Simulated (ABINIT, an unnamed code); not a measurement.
# BaS (Fm-3m): the gap against temperature, part 5 of 5

Wanted: the electron-phonon correction to the gap of BaS (Fm-3m).

ABINIT 10.8.3; DFT LDA, scalar-relativistic, plane waves, PseudoDojo norm-conserving pseudopotentials.

So far. Step 14 (Electron-phonon self-energy): At 0 K, on the mass shell, the valence top moves by +29 meV and the conduction bottom by -3 meV; Fan and Debye-Waller terms largely cancel. Step 15 (Band edges against temperature): At 0 K, on the mass shell, the valence top moves by +38 meV and the conduction bottom by -5 meV; Fan and Debye-Waller terms largely cancel.

**17. The same in the unnamed code**

The same cell goes through another code at the same cutoff. The files are of one family, but the unnamed code's library holds files of its own making for some heavy elements, so those for Ba may differ.

This step: DFT LDA, scalar-relativistic, plane waves, norm-conserving pseudopotentials of its library (PseudoDojo's, some remade) (unnamed code).

Input file input.yaml:

```yaml
crystal:
  lattice:
    - [-3.1426735237, 0.0, 3.1426735237]
    - [0.0, 3.1426735237, 3.1426735237]
    - [-3.1426735237, 3.1426735237, 0.0]
  atoms:
    - { symbol: Ba, position: [0.0, 0.0, 0.0] }
    - { symbol: S, position: [0.5, 0.5, 0.5] }
kpoints:
  mp_grid: { grid: [6, 6, 6] }
hamiltonian:
  xc: lda
  pseudopotentials: { kind: nc, accuracy: standard }
scf:
  occupations: { method: fixed }
output:
  eigenvalues: true
basis:
  ecutwfc: 585.045
phonons:
  method: dfpt
  dielectric: true
  rigid_motions: translations
  qmesh: [2, 2, 2]
  temperatures: { t_max: 1000, t_step: 50 }
  qpath:
    path:
      - [[0.0, 0.0, 0.0], [0.0, 0.5, 0.5], [0.0, 0.625, 0.375]]
      - [[-0.375, 0.375, 0.0], [0.0, 0.0, 0.0], [0.0, 0.5, 0.0], [-0.25, 0.5, 0.25], [0.0, 0.5, 0.5]]
    npoints: 10
```

Run with:

```
dft run input.yaml --threads 2 --pin off --max-ram 4096MiB --backend cpu --events-out ev --progress --plain --runs-dir out
```

The log of the run:

```text
Warning: basis.ecutwfc = 585.045 eV is below the records' recommended 770 eV, and the density's cutoff is lower with it unless basis.ecutrho_ratio is high enough to keep the records' density cutoff: compare with a run at a higher cutoff
Engine: dft, aarch64-unknown-linux-gnu
Pseudopotentials: kind: nc
Pseudopotential: Ba, nc, valence charge 10, recommended cutoff 770 eV (normal), Ba.nc.paw (PseudoDojo's, or run here from an input of PseudoDojo's; its table is named by hamiltonian.pseudopotentials.accuracy)
Pseudopotential: S, nc, valence charge 6, recommended cutoff 734.707429 eV (normal), S.nc.paw (PseudoDojo's, or run here from an input of PseudoDojo's; its table is named by hamiltonian.pseudopotentials.accuracy)
Functional definition: SPW92
  exchange = slater_x
  correlation = pw_c
Crystal: 2 atoms, lattice volume = 62.077 Å³
Basis set: ecut = 585.045 eV, 1989 PW (Γ), exchange–correlation on 72×72×72 points (8 copies of the dense FFT grid, shifted against one another)
Bands: 12, of which v1, the nominal top of the filled ones, is band 8 counted from 1 (7 counted from 0)
Symmetry: 48 space group operations
k-points: 30 of 216 (irreducible under 8 space group operations, time reversal used)
Non-local potential: Ba, projectors of the file, l = 0: 2, l = 1: 2, l = 2: 2, l = 3: 2
Non-local potential: S, projectors of the file, l = 0: 2, l = 1: 2, l = 2: 2
Initial density: superposition of atomic densities (chi_scale 0.1, normalization cell, long waves kept (reshape's long-wave potential 0.00 eV rms))
Initial wavefunctions: pseudopotential atomic-orbital guess
Functional: x = slater, c = lda
SCF iter   1: F=—  HF=-1069.467643 eV  |F-HF|=—  |Δ(HF+E_count)|=         —  Δρ=2.32e-2  dr2=5.18e-1  ethr=3.10e-3  ⟨swp⟩=7.2  Hψ=2510  notcnv=0  defer=40
preconditioner: auto → none  [insulator: Δε(μ)=1.659 eV  Ē_g=11.954 eV  n_scr=14 (ndim 8)  ℏωp=17.6 eV  f_vac=0.000  ε∞_Penn≈3.2]
SCF iter   2: F=—  HF=-1069.306811 eV  |F-HF|=—  |Δ(HF+E_count)|=   1.61e-1  Δρ=9.29e-3  dr2=9.39e-2  ethr=3.10e-3  ⟨swp⟩=4.5  Hψ=955  notcnv=0  defer=47
SCF iter   3: F=—  HF=-1069.291961 eV  |F-HF|=—  |Δ(HF+E_count)|=   1.48e-2  Δρ=4.76e-3  dr2=1.52e-2  ethr=5.87e-4  ⟨swp⟩=2.0  Hψ=511  notcnv=0  defer=57
SCF iter   4: F=—  HF=-1069.289704 eV  |F-HF|=—  |Δ(HF+E_count)|=   2.26e-3  Δρ=7.42e-4  dr2=3.51e-4  ethr=9.48e-5  ⟨swp⟩=2.8  Hψ=554  notcnv=0  defer=56
SCF iter   5: F=—  HF=-1069.289761 eV  |F-HF|=—  |Δ(HF+E_count)|=   5.71e-5  Δρ=9.32e-5  dr2=2.96e-6  ethr=2.19e-6  ⟨swp⟩=3.0  Hψ=673  notcnv=0  defer=56
SCF iter   6: F=—  HF=-1069.289764 eV  |F-HF|=—  |Δ(HF+E_count)|=   2.49e-6  Δρ=1.06e-5  dr2=7.16e-8  ethr=1.85e-8  ⟨swp⟩=2.8  Hψ=659  notcnv=0  defer=56
SCF iter   7: F=—  HF=-1069.289766 eV  |F-HF|=—  |Δ(HF+E_count)|=   2.14e-6  Δρ=1.67e-6  dr2=1.60e-9  ethr=4.48e-10  ⟨swp⟩=2.2  Hψ=584  notcnv=0  defer=54
SCF iter   8: F=-1069.289766 eV  HF=-1069.289766 eV  |F-HF|=5.55e-11  |Δ(HF+E_count)|=  3.65e-10  Δρ=3.63e-7  dr2=8.12e-11  ethr=1.00e-12  ⟨swp⟩=18.6  Hψ=4882  notcnv=0
SCF 1 converged in 8 iterations: F = -1069.289766 eV  dr2 = 8.12e-11
NSCF: frozen V_eff on 3 k-points
DFPT response loops at Γ: preconditioner auto → none (the input reference at scf.mixing.eps_inf says where Resta's filter doesn't serve); β = 0.50; Broyden in place of MSR1
── the response to a field inside a basis, on 6×6×6 k-points: an SCF that follows is theirs, and a resumed run solves both again ──
Bands: 9, of which v1, the nominal top of the filled ones, is band 8 counted from 1 (7 counted from 0)
k-points: 28 of 216 (irreducible under 12 space group operations)
Initial density: handed on by an earlier stage of this run
Initial wavefunctions: pseudopotential atomic-orbital guess (no wavefunctions were taken with the density)
Eigensolver: Dense (28 Hₖ)
SCF iter   1: F=—  HF=-1069.288283 eV  |F-HF|=—  |Δ(HF+E_count)|=         —  Δρ=9.56e-5  dr2=1.63e-6  ethr=1.00e-1
preconditioner: auto → none  [insulator: Δε(μ)=2.215 eV  Ē_g=10.156 eV  n_scr=14 (ndim 8)  ℏωp=17.6 eV  f_vac=0.000  ε∞_Penn≈4.0]
SCF iter   2: F=—  HF=-1069.288284 eV  |F-HF|=—  |Δ(HF+E_count)|=   6.29e-7  Δρ=4.95e-5  dr2=2.98e-7  ethr=1.02e-8
SCF iter   3: F=-1069.288284 eV  HF=-1069.288284 eV  |F-HF|=8.82e-8  |Δ(HF+E_count)|=   1.64e-7  Δρ=2.64e-5  dr2=5.86e-8  ethr=1.86e-9
SCF 1 converged in 3 iterations: F = -1069.288284 eV  dr2 = 5.86e-8
DFPT response loops at Γ: mixed as the last ones told, above
NSCF: frozen V_eff on 16 k-points
NSCF: frozen V_eff on 136 k-points
DFPT response loops at q = (0, 0, -0.5) (fractional): preconditioner auto → Resta (q_TF=auto, 2.176 Å⁻¹)  ε∞=5.6 (no band partly filled); β = 1.00, the filter's whole step (`scf.mixing.beta` (0.50) is not read by the response loops at its default; to damp them type it under 1.00, their step now; it binds the ground state too); Broyden in place of MSR1
NSCF: frozen V_eff on 92 k-points
DFPT response loops at q = (0, -0.5, -0.5) (fractional): mixed as the last ones told, above
SCF converged after 8 iterations
Free energy (F): -1069.289766 eV
Harris-Foulkes:  -1069.289766 eV  (|F-HF|=5.55e-11)
Internal energy: -1069.289766 eV  (E = F + TS)
E sigma→0 (E₀):  -1069.289766 eV
Fermi energy:    6.055109 eV
--- Per-component energies (eV) ---
  E_band       = -46.045013
  E_kinetic    = 284.884620
  E_local      = -492.994277  (includes V_loc(G=0)·N_el)
  E_nonlocal   = 149.836989
  E_hartree    = 119.378222
  E_xc         = -266.339222
  E_vxc        = -226.528669  (∫ρ·V_xc dr)
  E_ewald      = -864.056098
  E_smearing   = -0.000000  (= −TS)
  E_closure    = 0.000000  (closes the sum)
  Σ components = -1069.289766   (vs F -1069.289766, Δ=0.00e0)
--- Band table (eV; the first three rows and the last of 30) ---
  k-point 0: bands = [... 4 lower, -4.2775, 6.0551, 6.0551, 6.0551, 9.6832, 9.8736, 9.8736, 9.8736]
  k-point 1: bands = [... 4 lower, -3.6451, 5.3651, 5.6988, 5.6988, 9.8692, 10.2869, 10.2869, 10.7081]
  k-point 2: bands = [... 4 lower, -3.0186, 4.4039, 5.1530, 5.1530, 10.3971, 11.4088, 11.4088, 12.2270]
  k-point 29: bands = [... 4 lower, -4.1897, 5.6591, 5.9777, 5.9777, 7.9825, 12.1539, 12.2870, 13.8578]
--- Phonons (Γ-DFPT): 2 representative perturbations + reference, on 30 of 216 k-points (Σ response iterations 6) ---
  k mesh reduced under 8 symmetry operations, with k and −k counted as one. Each operation leaves every solved perturbation unchanged. A smaller set is not considered because the run solves the response to a homogeneous field
  ASR residual: 4.731e-4 → 0.000e0 eV/Å²; symmetrization residual: 2.254e-6 eV/Å²
  ASR residual per site (eV/Å²): 3.13e-5 4.73e-4
  Γ frequencies (cm⁻¹): 0.00 0.00 0.00 148.77 148.77 148.77
  ε∞ (high-frequency dielectric tensor):
        5.109783    -0.000000     0.000000
       -0.000000     5.109783    -0.000000
        0.000000    -0.000000     5.109783
  ε⁰ (static dielectric tensor: ions relaxed, cell fixed):
       14.606369    -0.000000     0.000000
       -0.000000    14.606369    -0.000000
        0.000000    -0.000000    14.606369
  ε⁰ − ε∞ (ionic part):
        9.496586    -0.000000     0.000000
       -0.000000     9.496586     0.000000
        0.000000     0.000000     9.496586
  softest optical mode at Γ: 148.77 cm⁻¹; the repairs (sum rule, projections) moved no ω² at Γ by more than (2.03 cm⁻¹)²
  Born effective charges Z* (e; rows j = field, columns β = displacement):
    site 0:
         2.62518   -0.00000    0.00000
        -0.00000    2.62518   -0.00000
         0.00000    0.00000    2.62518
    site 1:
        -2.62518    0.00000   -0.00000
         0.00000   -2.62518    0.00000
        -0.00000   -0.00000   -2.62518
  Z* charge neutrality: 2.429e-3 e pre-enforcement
  solved inside a basis spanned on kpoints, on 6×6×6 k-points, its susceptibility summed on 10×10×10: ε∞ is read to err by 1.4e-2, Z* by 1.3e-2 e (field_mesh: kpoints solves on kpoints); Z* is corrected for what the basis lacks
  optical modes at Γ without the LO–TO term, one row a degenerate level:
      ω (cm⁻¹)  modes    IR ((D/Å)²/amu)
        148.77      3            18.3511
  optical modes at Γ + LO–TO along q̂ = [1.0000, 0.0000, 0.0000]:
      ω (cm⁻¹)  modes    IR ((D/Å)²/amu)
        148.77      2            12.2340
        251.52      1             6.1170
  optical modes at Γ + LO–TO along q̂ = [0.0000, 1.0000, 0.0000]:
      ω (cm⁻¹)  modes    IR ((D/Å)²/amu)
        148.77      2            12.2340
        251.52      1             6.1170
  optical modes at Γ + LO–TO along q̂ = [0.0000, 0.0000, 1.0000]:
      ω (cm⁻¹)  modes    IR ((D/Å)²/amu)
        148.77      2            12.2340
        251.52      1             6.1170
--- Phonons (arbitrary-q DFPT): 3 irreducible q on the 2×2×2 mesh ---
  q = [0.0000, 0.0000, 0.0000] (star 1, of the zone-centre solve; hermiticity 2.13e-6, symmetrization 5.88e-15): -0.00 0.00 0.00 148.77 148.77 148.77
  q = [0.0000, 0.0000, -0.5000] (star 4, 2 solved perturbations on 68 of 216 k-point pairs; hermiticity 2.02e-9, symmetrization 1.01e-9): 76.62 76.62 135.99 171.22 171.22 226.41
  q = [0.0000, -0.5000, -0.5000] (star 3, 4 solved perturbations in 152 linear systems a pass and spin channel, the states on 46 of 216 k-point pairs; hermiticity 6.86e-7, symmetrization 3.69e-9): 63.40 63.40 105.09 157.51 157.51 175.87
  sum rule: each row above includes the acoustic sum rule's correction from the zone centre's row sums; it moved no ω² by more than (2.00 cm⁻¹)²
  mesh force constants: q→R imaginary residual 2.52e-17; ASR residual 4.731e-4 → 0.000e0 eV/Å²; symmetrization residual 2.665e-15 eV/Å²
  interpolated dispersion: 63 rows × 6 modes
  density of states and harmonic sums: on the 18×18×18 q-mesh, interpolated from the force constants of a 2×2×2 supercell (with the dipole–dipole term)
  largest difference from the sums on the solved wave vectors: F 7.18e-2 eV, S 1.04e-4 and C_V 3.22e-5 eV/K
  zero-point energy: 0.049007 eV/cell   skipped modes (ω ≤ 0): 3   left out of the sums: 8.57e-5 of the cell's modes: C_V's classical limit lies that fraction below 3 k_B per atom; for a crystal, a wire or a layer, F and S can be off by more, and a phonons.interpolated_qmesh denser along its periods is the remedy for the sampling
```

It took 61 s on 2 threads of Arm Neoverse N1, shared host; peak memory 0.47 GiB; 2 min of CPU time.

Numbers from this step:

```yaml
gap_on_the_k_mesh: 1.927 eV
sum_rule_residual_before_enforcement: 4.73e-4 eV/Å²
miss_of_the_charge_sum_rule: 0.002429 e
estimated_error_of_the_dielectric_tensor: 0.01382
estimated_error_of_the_born_charges: 0.01254 e
mean_frequency: 131.8 cm⁻¹
debye_temperature_second_moment: 264 K
logarithmic_mean_frequency: 120.2 cm⁻¹
highest_optical_zone_centre_mode_no_lo_to_term: 148.8 cm⁻¹
lowest_optical_zone_centre_mode: 148.8 cm⁻¹
mean_high_frequency_dielectric_constant: 5.110
largest_born_charge_in_size_third_of_the_trace: 2.625 e
mean_static_dielectric_constant: 14.61
highest_mode_moved_by_the_lo_to_term: 251.5 cm⁻¹
```

Transverse modes. Infrared lines, with heights relative to the strongest:

| position (cm⁻¹) | label | IR intensity ((D/Å)²/amu), degenerate modes summed, relative |
| --- | --- | --- |
| 149 | T1u | 100 |

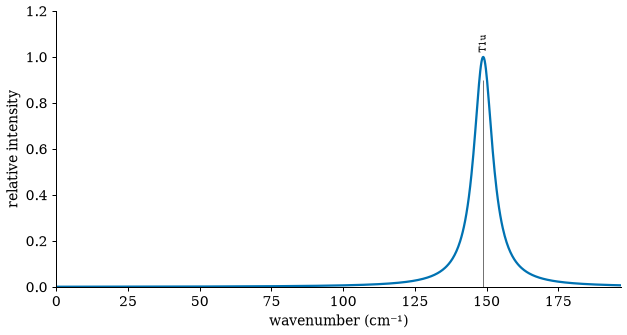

The infrared spectrum, broadened with Lorentzians of width 8 cm⁻¹; bars mark the lines.

**18. Side by side: ABINIT PseudoDojo and the unnamed code, library NC**

Worked out from the results:

* root-mean-square difference: 3.08 cm⁻¹
* largest difference: 4.54 cm⁻¹
* root-mean-square difference on the path: 2.8 cm⁻¹
* largest difference on the path: 4.6 cm⁻¹

The 12 of 15 modes that differ most. Frequencies side by side:

| q (reciprocal lattice) | mode | ABINIT PseudoDojo (cm⁻¹) | unnamed code, library NC (cm⁻¹) |
| --- | --- | --- | --- |
| 0 0 0 | 4 | 152.3 | 148.8 |
| 0 0 0 | 5 | 152.3 | 148.8 |
| 0 0 0 | 6 | 152.3 | 148.8 |
| 0.5 0 0 | 1 | 78.08 | 76.62 |
| 0.5 0 0 | 2 | 78.08 | 76.62 |
| 0.5 0 0 | 3 | 136.9 | 136 |
| 0.5 0 0 | 4 | 175.8 | 171.2 |
| 0.5 0 0 | 5 | 175.8 | 171.2 |
| 0.5 0 0 | 6 | 228.7 | 226.4 |
| 0.5 0.5 0 | 4 | 161.6 | 157.5 |
| 0.5 0.5 0 | 5 | 161.6 | 157.5 |
| 0.5 0.5 0 | 6 | 180.2 | 175.9 |

The two runs side by side. Further quantities:

| quantity | ABINIT PseudoDojo | unnamed code, library NC |
| --- | --- | --- |
| mean ε∞ | 5.254 | 5.11 |
| largest Born charge in size (e; the first before, the second after the charge sum rule) | 2.659 | 2.625 |

At the solved wavevectors the largest difference (acoustic modes at Γ apart) is 2 % of the highest mode; ε∞ differs by 2.8 %.

**19. Results**

| Item | Value |
| --- | --- |
| space group after relaxation | Fm-3m |
| volume per atom | 31.0 Å³ |
| highest optical zone-centre mode (no LO-TO term) | 152.3 cm⁻¹ |
| highest mode moved by the LO-TO term | 253.1 cm⁻¹ |
| mean high-frequency dielectric constant | 5.25 |
| largest Born charge in size (third of the trace) | 2.66 e |
| mean static dielectric constant | 14.5 |
| q mesh | 2×2×2 |
| lowest mode on the q mesh (acoustic ones at the zone centre apart) | 63.4 cm⁻¹ |
| zero-point energy per atom | 24.9 meV |
| heat capacity at 300 K | 24.0 J/(mol atoms K) |
| vibrational entropy at 300 K | 38.8 J/(mol atoms K) |
| Kohn-Sham gap on the mesh | 1.86 eV |
| zero-point shift of the gap | -43 meV |
| shift of the gap at 300 K | -89 meV |
| imaginary modes on the q mesh | none |
| largest difference from the unnamed code, library NC | 4.54 cm⁻¹ |

**Reading.** Electron-phonon coupling alone, on the mass shell and without the expansion of the lattice, changes the 1.86 eV Kohn-Sham gap of BaS (Fm-3m) by -43 meV at 0 K and by -89 meV at 300 K, in the last sum; the other sums gave +28, -17 and -32 meV at 0 K, so the value is not converged. At the LDA level the optical modes of BaS (Fm-3m) at the zone centre (no LO-TO term) lie at 152 cm⁻¹. Along the directions run, the highest mode that the macroscopic field moves lies at 253 cm⁻¹. Lattice motion raises the mean dielectric constant from 5.254 to 14.5. The Born charge of S is -2.659 e against a formal charge of -2, somewhat above it. The Lyddane-Sachs-Teller relation holds: (ωLO/ωTO)² is 2.76 and ε₀/ε∞ is 2.76. ABINIT PseudoDojo and the unnamed code, library NC differ by 3.1 cm⁻¹ in the root mean square and by 4.5 cm⁻¹ at most, 2.0 % of the highest mode compared (acoustic modes at Γ left out; ABINIT's values are those before the sum rule); the two use different potentials, and the cell was not relaxed for the second set. These are harmonic frequencies at zero temperature: anharmonic shifts and linewidths and thermal expansion are left out. Spin-orbit coupling is left out, which can matter for the heavy elements here. The unnamed code warns that the cutoff lies 24 % under the one recommended for these files; agreement at one cutoff is not convergence. The total energies of the two programs lie far apart, so at least one potential file in the unnamed code's library differs from the published one read by the first program. The q mesh stands for a supercell only 8.9 Å across, so branches between the solved wavevectors are rough.

[Host names and launcher messages were left out of these logs when they were recorded.]

[Logs are printed without paths, hosts, clocks, repeated set-up lines and the standing remarks that a program may print on its own settings, such as how far it seeks lower states.]

[Hosts, paths, dates, database ids (printed as entryN), source tags and the programs' standing remarks are cut or masked in the printed files.]
